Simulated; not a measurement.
# X-ray emission from the valence band of GeSe monolayer stretched by 1 %

GeSe monolayer stretched by 1 %, with a = 3.858 Å and b = 4.424 Å in the plane. Calculated with the PBEsol functional (a plane-wave cutoff of 420 eV and 8 × 6 × 1 k-points). Each emission line was made from the density of states around the emitting atom, broadened by 0.2 eV (Gaussian, full width), by the core hole's lifetime and by 0.05 eV more for each eV of depth, for the lifetime of the hole that is left in the band, without transition matrix elements; energies count from the valence-band top, not from the core level.

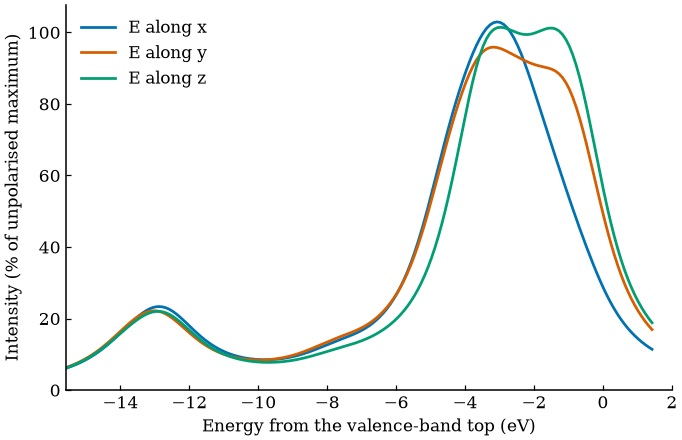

Peaks of over 60 % of a curve's maximum lie at −3.1 eV with E along x; −3.2 eV with E along y; −3.0 and −1.5 eV with E along z. The Ge K-beta valence line shows p states of Ge, and light polarised along an axis picks the p orbitals that point along it. The difference between the curves is the anisotropy of these orbitals in the crystal.

Run time: 11 s on 4 threads of Intel Xeon Platinum 8375C at 2.90GHz (Ice Lake), shared host (SCF, states at listed k-points and DOS, PBEsol, GeSe, 4 atoms, k-mesh 8×6×1, cutoff 420 eV).
